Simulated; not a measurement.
# LiBr (Fm-3m): phonons and vibrational spectra, part 2 of 2

Task: relax LiBr (Fm-3m), then find its harmonic phonons.

DFT PBE, scalar-relativistic, plane waves, PAW.

So far. Step 3 (Relaxing to small forces for the phonons): The forces vanish by symmetry and the pressure is 0.002 GPa, within the tolerances set. The cell now holds 20.92 Å³/atom. The relaxed cell has a = 5.511 Å (conventional setting).

## 4. Linear response at the zone centre

The zone centre is the only wavevector solved here; it holds the modes that light can see, as far as symmetry allows. The response to a homogeneous field gives the Born charges and the dielectric tensor.

File input.yaml:

```yaml
crystal:
  lattice:
    - [0.0, 2.755611591, 2.755611591]
    - [2.755611591, 0.0, 2.755611591]
    - [2.755611591, 2.755611591, 0.0]
  atoms:
    - { symbol: Li, position: [0.0, 0.0, 0.0] }
    - { symbol: Br, position: [0.5, 0.5, 0.5] }
kpoints:
  mp_grid: { grid: [6, 6, 6] }
hamiltonian:
  xc: pbe
scf:
  occupations: { method: fixed }
output:
  eigenvalues: true
phonons:
  method: dfpt
  dielectric: true
  rigid_motions: translations
```

The run is started by

```console
dft run input.yaml --threads 4 --pin off --max-ram 7168MiB --backend cpu --events-out ev --progress --plain --runs-dir out
```

Numbers of over 12 decimals in the logs are rounded to 6 here.

The program printed:

```text
[...]
Crystal: 2 atoms, lattice volume = 41.849 Å³
Basis set: ecut = 420 eV, 869 PW (Γ), exchange–correlation on 54×54×54 points (8 copies of the dense FFT grid, shifted against one another)
Bands: 9, of which v1, the nominal top of the filled ones, is band 5 counted from 1 (4 counted from 0)
Symmetry: 48 space group operations
k-points: 30 of 216 (irreducible under 8 space group operations, time reversal used)
[...]
SCF iter   1: F=—  HF=-2990.959141 eV  |F-HF|=—  |Δ(HF+E_count)|=         —  Δρ=4.09e-4  dr2=1.18e-4  ethr=1.77e-3  ⟨swp⟩=5.5  Hψ=1684  notcnv=0  defer=52
[...]
SCF iter   6: F=-2990.959144 eV  HF=-2990.959144 eV  |F-HF|=0.00e0  |Δ(HF+E_count)|=  3.11e-10  Δρ=8.14e-8  dr2=1.24e-12  ethr=1.00e-12  ⟨swp⟩=10.1  Hψ=1761  notcnv=0
SCF 1 converged in 6 iterations: F = -2990.959144 eV  dr2 = 1.24e-12
[...]
NSCF: frozen V_eff on 2 k-points
DFPT response loops at Γ: preconditioner auto → none (the input reference at scf.mixing.eps_inf says where Resta's filter doesn't serve); β = 0.50; Broyden in place of MSR1
── the response to a field inside a basis, on 6×6×6 k-points: an SCF that follows is theirs, and a resumed run solves both again ──
Bands: 6, of which v1, the nominal top of the filled ones, is band 5 counted from 1 (4 counted from 0)
k-points: 28 of 216 (irreducible under 12 space group operations)
[...]
Eigensolver: Dense (28 Hₖ)
SCF iter   1: F=—  HF=-2990.958986 eV  |F-HF|=—  |Δ(HF+E_count)|=         —  Δρ=5.02e-5  dr2=3.11e-7  ethr=1.00e-1
[...]
SCF iter   2: F=-2990.958989 eV  HF=-2990.958988 eV  |F-HF|=5.84e-7  |Δ(HF+E_count)|=   1.66e-6  Δρ=2.52e-5  dr2=5.24e-8  ethr=3.11e-9
SCF 1 converged in 2 iterations: F = -2990.958989 eV  dr2 = 5.24e-8
[...]
SCF converged after 6 iterations
Free energy (F): -2990.959144 eV
[...]
Internal energy: -2990.959144 eV  (E = F + TS)
E sigma→0 (E₀):  -2990.959144 eV
Fermi energy:    1.993217 eV
[...]
--- Band table (eV; the first three rows and the last of 30) ---
[...]
--- Phonons (Γ-DFPT): 2 representative perturbations + reference, on 30 of 216 k-points (Σ response iterations 7) ---
  k mesh reduced under 8 symmetry operations, with k and −k counted as one. Each operation leaves every solved perturbation unchanged. A smaller set is not considered because the run solves the response to a homogeneous field
  ASR residual: 6.699e-5 → 0.000e0 eV/Å²; symmetrization residual: 3.800e-7 eV/Å²
  ASR residual per site (eV/Å²): 6.70e-5 5.84e-5
  Γ frequencies (cm⁻¹): 0.00 0.00 0.00 140.72 140.72 140.72
  ε∞ (high-frequency dielectric tensor):
        3.413746     0.000000     0.000000
        0.000000     3.413746    -0.000000
        0.000000    -0.000000     3.413746
  ε⁰ (static dielectric tensor: ions relaxed, cell fixed):
       17.725422     0.000000    -0.000000
        0.000000    17.725422     0.000000
       -0.000000     0.000000    17.725422
  ε⁰ − ε∞ (ionic part):
       14.311676     0.000000    -0.000000
        0.000000    14.311676     0.000000
       -0.000000     0.000000    14.311676
  softest optical mode at Γ: 140.72 cm⁻¹; the repairs (sum rule, projections) moved no ω² at Γ by more than (1.65 cm⁻¹)²
  Born effective charges Z* (e; rows j = field, columns β = displacement):
    site 0:
         1.24057   -0.00000   -0.00000
         0.00000    1.24057    0.00000
        -0.00000    0.00000    1.24057
    site 1:
        -1.24057    0.00000    0.00000
        -0.00000   -1.24057   -0.00000
         0.00000   -0.00000   -1.24057
  Z* charge neutrality: 4.428e-4 e pre-enforcement
  solved inside a basis spanned on kpoints, on 6×6×6 k-points, its susceptibility summed on 10×10×10: ε∞ is read to err by 7.8e-3, Z* by 7.7e-3 e (field_mesh: kpoints solves on kpoints); Z* is corrected for what the basis lacks
  optical modes at Γ without the LO–TO term, one row a degenerate level:
      ω (cm⁻¹)  modes    IR ((D/Å)²/amu)
        140.72      3            16.6816
  optical modes at Γ + LO–TO along q̂ = [1.0000, 0.0000, 0.0000]:
      ω (cm⁻¹)  modes    IR ((D/Å)²/amu)
        140.72      2            11.1211
        320.65      1             5.5605
  optical modes at Γ + LO–TO along q̂ = [0.0000, 1.0000, 0.0000]:
      ω (cm⁻¹)  modes    IR ((D/Å)²/amu)
        140.72      2            11.1211
        320.65      1             5.5605
  optical modes at Γ + LO–TO along q̂ = [0.0000, 0.0000, 1.0000]:
      ω (cm⁻¹)  modes    IR ((D/Å)²/amu)
        140.72      2            11.1211
        320.65      1             5.5605
```

Wall time 4.5 s (4 threads of Arm Neoverse V1, shared host); peak memory 0.35 GiB.

In the SCF lines HF is the Harris–Foulkes energy and dr2 the Hartree energy of the density residual, in eV; the loop may stop once dr2 is under the threshold and the program's other checks hold. Hψ counts applications of the Hamiltonian.

This step gave:

* sum-rule residual before enforcement: 6.70e-5 eV/Å²
* miss of the charge sum rule: 4.43e-4 e
* estimated error of the dielectric tensor: 0.007768
* estimated error of the Born charges: 0.007725 e
* point group: m-3m
* highest optical mode at the zone centre (no LO-TO term): 140.7 cm⁻¹
* lowest optical zone-centre mode: 140.7 cm⁻¹
* mean high-frequency dielectric constant: 3.414
* largest Born charge (third of the trace): 1.241 e
* mean static dielectric constant: 17.73
* top of the zone-centre spectrum with the field: 320.6 cm⁻¹

Without the LO-TO term. Patterns of degenerate modes are one choice out of their space. Modes at Γ, with each element's share of the kinetic energy:

| mode | frequency (cm⁻¹) | symmetry | Li % | Br % |
| --- | --- | --- | --- | --- |
| 1 | 0.0 | acoustic | 8 | 92 |
| 2 | 0.0 | acoustic | 8 | 92 |
| 3 | 0.0 | acoustic | 8 | 92 |
| 4 | 140.7 | T1u | 92 | 8 |
| 5 | 140.7 | T1u | 92 | 8 |
| 6 | 140.7 | T1u | 92 | 8 |

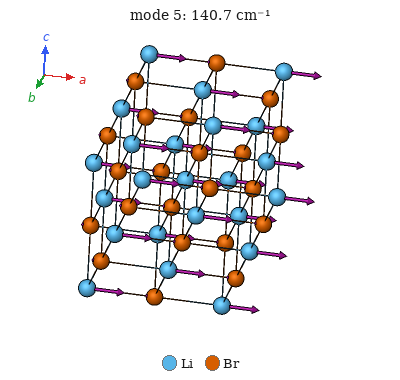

Displacement patterns of mode 5 at Γ; arrows are exaggerated. 1×2×1 conventional cells are drawn. Some periodic images of atoms are drawn too.

Optical modes at the zone centre, without and with the macroscopic field of the longitudinal modes; each column is sorted by frequency, so a row need not hold one and the same mode. Modes with and without the field, by row:

| rank among optical modes | no field (cm⁻¹) | q along (1, 0, 0) (cm⁻¹) |
| --- | --- | --- |
| 1 | 140.7 | 140.7 |
| 2 | 140.7 | 140.7 |
| 3 | 140.7 | 320.6 |

Born charge (rows field, columns displacement) (e), principal values of the symmetric part by kind of site:

| atom | atoms with these values | low | middle | high | mean |
| --- | --- | --- | --- | --- | --- |
| Li1 | 1 | 1.24 | 1.24 | 1.24 | 1.24 |
| Br2 | 1 | -1.24 | -1.24 | -1.24 | -1.24 |

In full for Br2:

```
-1.24  0.00  0.00
 0.00 -1.24  0.00
 0.00  0.00 -1.24
```

High-frequency dielectric tensor:

```
3.41 0.00 0.00
0.00 3.41 0.00
0.00 0.00 3.41
```

Static dielectric tensor (ions relaxed, fixed cell):

```
17.73  0.00  0.00
 0.00 17.73  0.00
 0.00  0.00 17.73
```

Transverse modes. Infrared lines, with heights relative to the strongest:

| position (cm⁻¹) | label | relative intensity |
| --- | --- | --- |
| 141 | T1u | 100 |

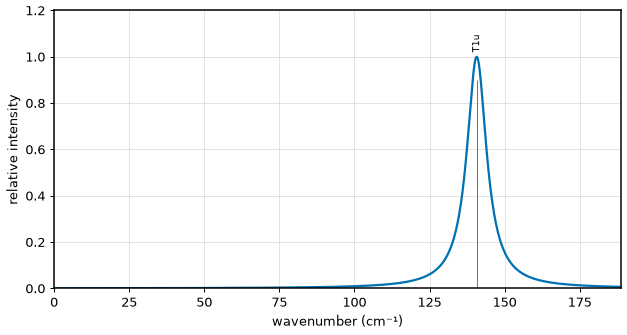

The infrared spectrum, broadened with Lorentzians of width 8 cm⁻¹; bars mark the lines.

Before it was imposed, the acoustic sum rule was missed by 6.7e-5 eV/Å² and the charge sum rule by 4.4e-4 e. Small misses are needed for a sound result but don't prove that mesh and cutoff are converged. The lowest optical mode is real, 141 cm⁻¹.

## 5. Outcome

```yaml
space_group_after_relaxation_within_0p01_a: Fm-3m
volume_per_atom: 20.9 Å³
gap_on_the_k_mesh: 4.91 eV
highest_optical_mode_at_the_zone_centre_no_lo_to_term: 141 cm⁻¹
top_of_the_zone_centre_spectrum_with_the_field: 321 cm⁻¹
lowest_optical_zone_centre_mode: 141 cm⁻¹
mean_high_frequency_dielectric_constant: 3.41
mean_static_dielectric_constant: 17.7
largest_born_charge_third_of_the_trace: 1.24 e
imaginary_modes_at_gamma_the_only_wavevector_solved: none
```

In words: The structure is stable against zone-centre distortions, since no mode there is imaginary; other wavevectors were not solved, so zone-boundary instabilities are untested. Without the field, the optical modes at Γ form one degenerate level at 141 cm⁻¹. No dispersion was computed. The highest mode in this list at Γ, 140.7 cm⁻¹, is mostly motion of Li (92 % of the kinetic energy). With the macroscopic field of the longitudinal modes the top of the zone-centre spectrum lies at 321 cm⁻¹, against 141 cm⁻¹ without it. Lattice motion raises the mean dielectric constant from 3.414 to 17.73. The strongest infrared line is at 141 cm⁻¹. These are harmonic frequencies at zero temperature: anharmonic shifts, linewidths and thermal expansion are left out.

[Logs are printed without paths, hosts, clocks, repeated set-up lines and the standing remarks that a program may print on its own settings, such as how far it seeks lower states.]

[Hosts, paths, dates, database ids (printed as entryN), source tags and the programs' standing remarks are cut or masked in the printed files.]
